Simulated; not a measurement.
## Single-point calculation, with input and output: C$_{5}$H$_{5}$Li

System: C$_{5}$H$_{5}$Li.
Method: UKS PBE0-d3bj/def2-SVP.

Some settings of this run were made unusual or wrong on purpose. The geometry was changed on purpose from one at this level: PBE0-D4/def2-SVP.

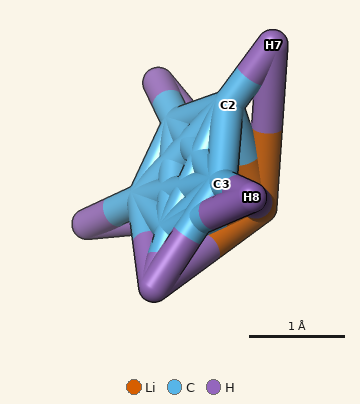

*The structure (stick view, seen at a tilt; atoms are numbered from 1 in the order of the input). Sticks mark near contacts.*

## The input
```yaml
crystal:
  periodic: [false, false, false]
  atoms:
    - {symbol: Li, position_ang: [-0.017780, 0.011267, -0.936823]}
    - {symbol: C, position_ang: [-0.637302, 0.471587, 0.118983]}
    - {symbol: C, position_ang: [0.328694, 0.666009, 0.105853]}
    - {symbol: C, position_ang: [0.722345, -0.061429, 0.075250]}
    - {symbol: C, position_ang: [0.194424, -0.705427, 0.075938]}
    - {symbol: C, position_ang: [-0.617376, -0.376001, 0.093200]}
    - {symbol: H, position_ang: [-1.214877, 1.048608, 0.148960]}
    - {symbol: H, position_ang: [0.624713, 1.269039, 0.123972]}
    - {symbol: H, position_ang: [1.374471, -0.116148, 0.089522]}
    - {symbol: H, position_ang: [0.316285, -1.566257, 0.078130]}
    - {symbol: H, position_ang: [-1.176752, -0.834390, 0.129406]}
basis:
  gaussian: {orbitals: def2-SVP}
magnetization: {spin_polarized: true, initial_magnetization: 0}
hamiltonian: {xc: {name: PBE0}, dispersion: d3bj}
scf: {omitted_lower_state_checks: [starts]}
```

Launched with:
```bash
dft run in.yaml --threads 4 --pin off --events-out ev --progress --plain --max-ram 3916MiB
```

## The program's output
```
Functional definition: PBE0
  name "PBE0"
  cite "Adamo & Barone, J. Chem. Phys. 110, 6158 (1999) doi:10.1063/1.478522"
  cite "Perdew, Burke & Ernzerhof, Phys. Rev. Lett. 77, 3865 (1996) doi:10.1103/PhysRevLett.77.3865"
  parent pbe
  parameter a = 0.25
  parameter kappa = 0.804
  parameter beta = 0.06672455060314922
  exchange = (1 - a)*pbe_x(kappa = kappa, mu = beta*pi^2/3) + a*exact_x
  correlation = pbe_c(beta = beta)
these checks for a lower state are left out or cut short: starts
1216 factors; their error is unknown
mean field evaluation 1: about -5247.7456 eV, gradient 1.4e2 eV
mean field evaluation 2: about -4857.4786 eV, gradient 3.0e2 eV
mean field evaluation 4: about -5312.7289 eV, gradient 1.3e1 eV
mean field evaluation 8: about -5313.2523 eV, gradient 2.2e-1 eV
mean field evaluation 16: about -5313.2751 eV, gradient 1.4e-4 eV
mean field -5313.27506622 eV, -195.2592572162 hartree, gradient 4.0e-5 eV, S^2 0.000000; 0 other end points of the search recorded, 0 dependent functions left out
reference -5313.27512495 eV, -195.2592593745 hartree; 19, 19 occupied and 85, 85 virtual orbitals, 1216 factors
Total energy: -5313.51107311 eV, -195.2679303095 hartree
Checks for a lower state left out: starts
```

## What the run reported

| quantity | value |
| --- | --- |
| outcome | converged |
| total energy | −5313.5111 eV |
| mean-field energy | −5313.2751 eV |
| dispersion energy | −0.2359 eV |
| SCF solution under orbital rotations | stable |
| hardware | 4 threads of Arm Neoverse V2, 23 GiB of memory available, shared host |
| wall time | 2.1 s (CPU time 7.7 s) |
| peak memory | 0.29 GiB |

## Diagnosis

The input was spoiled on purpose: squeeze. The program still converged; that alone doesn't make its numbers results for the intended system.
